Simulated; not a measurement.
# CH6N3+: a spread of methods and bases

How do the results and run time of CH6N3+ respond when the settings are drawn wide?

Computed with an electronic-structure code, Gaussian basis. Level: the settings change from run to run.

## Step 1: The geometry

The geometry comes from an earlier relaxation with PBE0-D4 in a triple-zeta def2 set; it is a stationary point, not always the lowest conformer.

SMILES `NC(N)=[NH2+]`, 10 atoms, charge 1, spin multiplicity 1.

Atoms are counted from 1 here; the program's logs count them from 0.

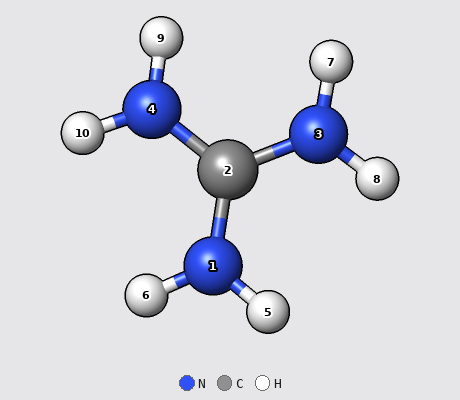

The geometry (nitrogen blue, carbon grey, hydrogen white); atoms are numbered from 1 in the order of the file.

As a file:

```xyz
10
CH6N3
N    -1.1136    0.5122   -0.5069
C     0.0000    0.0000    0.0000
N     0.5113   -1.1120   -0.5113
N     0.6025    0.6000    1.0181
H    -1.6679    0.0017   -1.1729
H    -1.4373    1.4262   -0.2403
H     1.2621   -1.6006   -0.0542
H     0.1634   -1.5002   -1.3713
H     1.5201    0.3212    1.3205
H     0.1596    1.3516    1.5183
```

## Step 2: MP2/def2-TZVPP

This run has high accuracy.

in.yaml

```yaml
crystal:
  periodic: [false, false, false]
  atoms:
    - {symbol: N, position_ang: [-1.113626, 0.512153, -0.506945]}
    - {symbol: C, position_ang: [-0.000030, -0.000034, 0.000045]}
    - {symbol: N, position_ang: [0.511334, -1.111999, -0.511300]}
    - {symbol: N, position_ang: [0.602467, 0.600014, 1.018058]}
    - {symbol: H, position_ang: [-1.667940, 0.001709, -1.172913]}
    - {symbol: H, position_ang: [-1.437342, 1.426157, -0.240326]}
    - {symbol: H, position_ang: [1.262063, -1.600643, -0.054162]}
    - {symbol: H, position_ang: [0.163372, -1.500183, -1.371271]}
    - {symbol: H, position_ang: [1.520115, 0.321182, 1.320511]}
    - {symbol: H, position_ang: [0.159597, 1.351644, 1.518315]}
basis:
  gaussian: {orbitals: def2-TZVPP}
total_charge: 1
hamiltonian: {xc: {name: HF}}
correlation: {method: mp2}
accuracy: high
```

The run is started by

```
dft run in.yaml --threads 2 --pin off --events-out ev --progress --plain --max-ram 32768MiB --backend cpu
```

Standard output:

```text
Functional definition: HF
  name "HF"
  cite "Fock, Z. Phys. 61, 126 (1930) doi:10.1007/BF01340294"
  parent pbe
  exchange = exact_x
  correlation = 0
3737 factors; integrals over basis functions are off by at most 1.9e-8 eV
mean field evaluation 1: about -5561.9464 eV, gradient 5.6e1 eV
mean field evaluation 2: about -5561.9519 eV, gradient 5.6e1 eV
mean field evaluation 4: about -5568.0102 eV, gradient 3.0e0 eV
mean field evaluation 8: about -5568.0420 eV, gradient 9.3e-2 eV
mean field -5568.04207718 eV, -204.6217721818 hartree, gradient 8.4e-9 eV, S^2 0.000000; 0 other end points of the search recorded, 0 dependent functions left out
4 core orbitals not correlated: weight in the atoms' cores, before any rotation towards them, 1.000 or more for the frozen orbitals, at most 0.000 for the correlated occupied ones
reference -5568.04207718 eV, -204.6217721818 hartree; 12, 12 occupied and 192, 192 virtual orbitals, 3737 factors
second order -20.97336406 eV of doubles, -0.00000000 eV of singles
Total energy: -5589.01544124 eV, -205.3925290949 hartree
```

Run time: 18 s. Hardware: 2 threads, shared host; peak memory 1.1 GiB.

## Step 3: r2SCAN0/def2-TZVPD

This run has unrestricted orbitals.

in.yaml: that of step 2 with these lines changed.

```diff
@@ -14,6 +14,6 @@
 basis:
-  gaussian: {orbitals: def2-TZVPP}
+  gaussian: {orbitals: def2-TZVPD}
 total_charge: 1
-hamiltonian: {xc: {name: HF}}
-correlation: {method: mp2}
-accuracy: high
+magnetization: {spin_polarized: true, initial_magnetization: 0}
+hamiltonian: {xc: {name: r2SCAN0}}
+output: {forces: true}
```

Launched as before.

Standard output (excerpt; [...] marks lines left out):

```text
Functional definition: r2SCAN0
  name "r2SCAN0"
  cite "Bursch, Neugebauer, Ehlert & Grimme, J. Chem. Phys. 156, 134105 (2022) doi:10.1063/5.0086040"
  cite "Furness, Kaplan, Ning, Perdew & Sun, J. Phys. Chem. Lett. 11, 8208 (2020) doi:10.1021/acs.jpclett.0c02405"
  cite "Furness, Kaplan, Ning, Perdew & Sun, J. Phys. Chem. Lett. 11, 9248 (2020) doi:10.1021/acs.jpclett.0c03077"
  parent r2scan
[...]
1017 factors; their error is unknown
[...]
mean field -5597.73058710 eV, -205.7128047978 hartree, gradient 5.2e-5 eV, S^2 0.000000; 0 other end points of the search recorded, 0 dependent functions left out
[...]
reference -5597.73059553 eV, -205.7128051078 hartree; 16, 16 occupied and 186, 186 virtual orbitals, 1017 factors
Total energy: -5597.73059553 eV, -205.7128051078 hartree
Atom 0 at    -1.113626     0.512153    -0.506945 Å, force     0.026737    -0.013957     0.012552 eV/Å
Atom 1 at    -0.000030    -0.000034     0.000045 Å, force     0.000536     0.001761    -0.002446 eV/Å
Atom 2 at     0.511334    -1.111999    -0.511300 Å, force    -0.011968     0.025558     0.012277 eV/Å
Atom 3 at     0.602467     0.600014     1.018058 Å, force    -0.015535    -0.014194    -0.022336 eV/Å
Atom 4 at    -1.667940     0.001709    -1.172913 Å, force     0.125760     0.086679     0.123845 eV/Å
Atom 5 at    -1.437342     1.426157    -0.240326 Å, force     0.074488    -0.177860    -0.032324 eV/Å
Atom 6 at     1.262063    -1.600643    -0.054162 Å, force    -0.139390     0.114880    -0.078613 eV/Å
Atom 7 at     0.163372    -1.500183    -1.371271 Å, force     0.047189     0.085582     0.170210 eV/Å
Atom 8 at     1.520115     0.321182     1.320511 Å, force    -0.181193     0.032810    -0.067455 eV/Å
Atom 9 at     0.159597     1.351644     1.518315 Å, force     0.073375    -0.141260    -0.115712 eV/Å
Dipole moment:    -0.000186    -0.000145     0.000177 e Å
```

Wall time 11 s (2 threads, shared host); peak memory 0.55 GiB.

Largest force 0.197 eV/Å, ⟨S²⟩ 0.000.

## Step 4: HF/cc-pVTZ-DK

in.yaml: that of step 3 with these lines changed.

```diff
@@ -14,6 +14,5 @@
 basis:
-  gaussian: {orbitals: def2-TZVPD}
+  gaussian: {orbitals: cc-pVTZ-DK}
 total_charge: 1
-magnetization: {spin_polarized: true, initial_magnetization: 0}
-hamiltonian: {xc: {name: r2SCAN0}}
+hamiltonian: {xc: {name: HF}}
 output: {forces: true}
```

The command is unchanged.

Standard output (excerpt; [...] marks lines left out):

```text
Functional definition: HF
  name "HF"
  cite "Fock, Z. Phys. 61, 126 (1930) doi:10.1007/BF01340294"
  parent pbe
[...]
1250 factors; their error is unknown
[...]
mean field -5570.56435905 eV, -204.7144643311 hartree, gradient 9.0e-6 eV, S^2 0.000000; 0 other end points of the search recorded, 0 dependent functions left out
[...]
reference -5570.56435905 eV, -204.7144643311 hartree; 16, 16 occupied and 188, 188 virtual orbitals, 1250 factors
Total energy: -5570.56435905 eV, -204.7144643311 hartree
Relativity: scalar
Atom 0 at    -1.113626     0.512153    -0.506945 Å, force    -0.162843     0.072985    -0.073450 eV/Å
Atom 1 at    -0.000030    -0.000034     0.000045 Å, force     0.000603     0.002161    -0.002876 eV/Å
Atom 2 at     0.511334    -1.111999    -0.511300 Å, force     0.074902    -0.164125    -0.074773 eV/Å
Atom 3 at     0.602467     0.600014     1.018058 Å, force     0.086864     0.087917     0.151388 eV/Å
Atom 4 at    -1.667940     0.001709    -1.172913 Å, force     0.408098     0.327600     0.426230 eV/Å
Atom 5 at    -1.437342     1.426157    -0.240326 Å, force     0.228100    -0.619151    -0.136420 eV/Å
Atom 6 at     1.262063    -1.600643    -0.054162 Å, force    -0.483075     0.366849    -0.296742 eV/Å
Atom 7 at     0.163372    -1.500183    -1.371271 Å, force     0.190880     0.269011     0.588428 eV/Å
Atom 8 at     1.520115     0.321182     1.320511 Å, force    -0.625291     0.143242    -0.207991 eV/Å
Atom 9 at     0.159597     1.351644     1.518315 Å, force     0.281763    -0.486489    -0.373794 eV/Å
Dipole moment:    -0.000201    -0.000172     0.000208 e Å
```

It took 4 s on 2 threads, shared host; peak memory 0.48 GiB.

Largest force 0.675 eV/Å.

## Step 5: CCSD/def2-TZVP

Set apart from the defaults: multiplicity 3, restricted open-shell orbitals, atoms shaken by 0.15 Å, density fitting with cc-pVTZ-jkfit, a point charge of 0.50 e beside it.

in.yaml

```yaml
crystal:
  periodic: [false, false, false]
  atoms:
    - {symbol: N, position_ang: [-1.453852, 0.491636, -0.722819]}
    - {symbol: C, position_ang: [-0.181567, -0.045666, -0.017913]}
    - {symbol: N, position_ang: [0.287318, -0.997358, -0.271224]}
    - {symbol: N, position_ang: [0.667793, 0.525368, 1.005546]}
    - {symbol: H, position_ang: [-1.518518, -0.116548, -1.143973]}
    - {symbol: H, position_ang: [-1.401048, 1.218033, -0.319350]}
    - {symbol: H, position_ang: [1.177625, -1.707208, 0.216364]}
    - {symbol: H, position_ang: [0.099350, -1.352731, -1.355663]}
    - {symbol: H, position_ang: [1.333889, 0.522506, 1.351623]}
    - {symbol: H, position_ang: [0.172536, 1.487966, 1.830765]}
basis:
  gaussian: {orbitals: def2-TZVP, fitting: {mean_field: cc-pVTZ-jkfit}, point_charges: [{charge: 0.50, position_ang: [5.343, 0.942, 0.040]}]}
total_charge: 1
magnetization: {spin_polarized: false, initial_magnetization: 2}
hamiltonian: {xc: {name: HF}}
correlation: {method: ccsd}
```

The run is started by

```
dft run in.yaml --threads 2 --pin off --events-out ev --progress --plain --max-ram 32768MiB --backend cuda --devices 0, --max-vram 18GiB
```

Standard output (excerpt; [...] marks lines left out):

```text
Functional definition: HF
  name "HF"
  cite "Fock, Z. Phys. 61, 126 (1930) doi:10.1007/BF01340294"
  parent pbe
[...]
496 factors; integrals over basis functions are off by at most 4.7e-1 eV
[...]
mean field -5545.52482586 eV, -203.7942784587 hartree, gradient 1.7e-6 eV, S^2 2.000000; 8 other end points of the search recorded, 0 dependent functions left out
[...]
determinant -5545.52482586 eV, -203.7942784587 hartree, with singles and doubles -5566.55763373 eV, -204.5672198913 hartree
determinant -5544.74173042 eV, -203.7655002321 hartree, with singles and doubles -5566.35515760 eV, -204.5597790307 hartree
determinant -5544.64980605 eV, -203.7621220738 hartree, with singles and doubles -5566.17629948 eV, -204.5532061160 hartree
determinant -5544.64279088 eV, -203.7618642710 hartree, with singles and doubles -5566.40449690 eV, -204.5615922167 hartree
[...]
determinant -5545.52482586 eV, -203.7942784587 hartree, with singles and doubles -5566.46592861 eV, -204.5638497902 hartree
determinant -5544.74173042 eV, -203.7655002321 hartree, with singles and doubles -5566.30543876 eV, -204.5579518972 hartree
determinant -5544.64980605 eV, -203.7621220738 hartree, with singles and doubles -5566.26110596 eV, -204.5563226966 hartree
determinant -5544.64279088 eV, -203.7618642710 hartree, with singles and doubles -5566.37441812 eV, -204.5604868417 hartree
4 core orbitals not correlated: weight in the atoms' cores, before any rotation towards them, 1.000 or more for the frozen orbitals, at most 0.000 for the correlated occupied ones
reference -5545.52482586 eV, -203.7942784587 hartree; 13, 11 occupied and 143, 145 virtual orbitals, 496 factors
second order -19.82927717 eV of doubles, -0.12731177 eV of singles
cycle   1  -20.94110290 eV  change   -1.6e-7 eV  update   4.7e-6
Total energy: -5566.46592876 eV, -204.5638497959 hartree
```

It took 24 s on 1 × H100 (card shared with other runs) with 2 threads, shared host; peak host memory 1 GiB.

T1 0.029.

## Step 6: r2SCANh/6-31G

This run has a grid of angular degree 47, D4 dispersion.

in.yaml

```yaml
crystal:
  periodic: [false, false, false]
  atoms:
    - {symbol: N, position_ang: [-1.113626, 0.512153, -0.506945]}
    - {symbol: C, position_ang: [-0.000030, -0.000034, 0.000045]}
    - {symbol: N, position_ang: [0.511334, -1.111999, -0.511300]}
    - {symbol: N, position_ang: [0.602467, 0.600014, 1.018058]}
    - {symbol: H, position_ang: [-1.667940, 0.001709, -1.172913]}
    - {symbol: H, position_ang: [-1.437342, 1.426157, -0.240326]}
    - {symbol: H, position_ang: [1.262063, -1.600643, -0.054162]}
    - {symbol: H, position_ang: [0.163372, -1.500183, -1.371271]}
    - {symbol: H, position_ang: [1.520115, 0.321182, 1.320511]}
    - {symbol: H, position_ang: [0.159597, 1.351644, 1.518315]}
basis:
  gaussian: {orbitals: 6-31G, final_grid: {core_spheres: 20, valence_spheres: 16, degree: 47}}
total_charge: 1
hamiltonian: {xc: {name: r2SCANh}, dispersion: d4}
output: {forces: true}
```

The run is started by

```
dft run in.yaml --threads 2 --pin off --events-out ev --progress --plain --max-ram 32768MiB --backend cpu
```

Standard output (excerpt; [...] marks lines left out):

```text
Functional definition: r2SCANh
  name "r2SCANh"
  cite "Bursch, Neugebauer, Ehlert & Grimme, J. Chem. Phys. 156, 134105 (2022) doi:10.1063/5.0086040"
  cite "Furness, Kaplan, Ning, Perdew & Sun, J. Phys. Chem. Lett. 11, 8208 (2020) doi:10.1021/acs.jpclett.0c02405"
  cite "Furness, Kaplan, Ning, Perdew & Sun, J. Phys. Chem. Lett. 11, 9248 (2020) doi:10.1021/acs.jpclett.0c03077"
  parent r2scan
[...]
715 factors; integrals over basis functions are off by at most 1.9e-4 eV
[...]
mean field -5594.13327871 eV, -205.5806061529 hartree, gradient 1.2e-5 eV, S^2 0.000000; 0 other end points of the search recorded, 0 dependent functions left out
[...]
reference -5594.13328345 eV, -205.5806063271 hartree; 16, 16 occupied and 32, 32 virtual orbitals, 715 factors
Total energy: -5594.16506269 eV, -205.5817741927 hartree
Atom 0 at    -1.113626     0.512153    -0.506945 Å, force    -0.555175     0.253237    -0.251781 eV/Å
Atom 1 at    -0.000030    -0.000034     0.000045 Å, force     0.000700     0.001849    -0.002628 eV/Å
Atom 2 at     0.511334    -1.111999    -0.511300 Å, force     0.254697    -0.555651    -0.254586 eV/Å
Atom 3 at     0.602467     0.600014     1.018058 Å, force     0.298817     0.298921     0.509955 eV/Å
Atom 4 at    -1.667940     0.001709    -1.172913 Å, force    -0.090619     0.035161    -0.034681 eV/Å
Atom 5 at    -1.437342     1.426157    -0.240326 Å, force    -0.082282     0.045584    -0.044064 eV/Å
Atom 6 at     1.262063    -1.600643    -0.054162 Å, force     0.036425    -0.089537    -0.034971 eV/Å
Atom 7 at     0.163372    -1.500183    -1.371271 Å, force     0.043028    -0.082574    -0.045043 eV/Å
Atom 8 at     1.520115     0.321182     1.320511 Å, force     0.051615     0.049731     0.074484 eV/Å
Atom 9 at     0.159597     1.351644     1.518315 Å, force     0.042794     0.043278     0.083314 eV/Å
Dipole moment:    -0.000272    -0.000236     0.000282 e Å
```

Wall time 2.4 s (2 threads, shared host).

Largest force 0.662 eV/Å.

[end of part 1 of 2]

Hardware used for the timed runs behind this: 2 threads (processor not recorded), plus one NVIDIA H100 GPU for one of the runs. Some GPUs were shared, and the program was a development build.
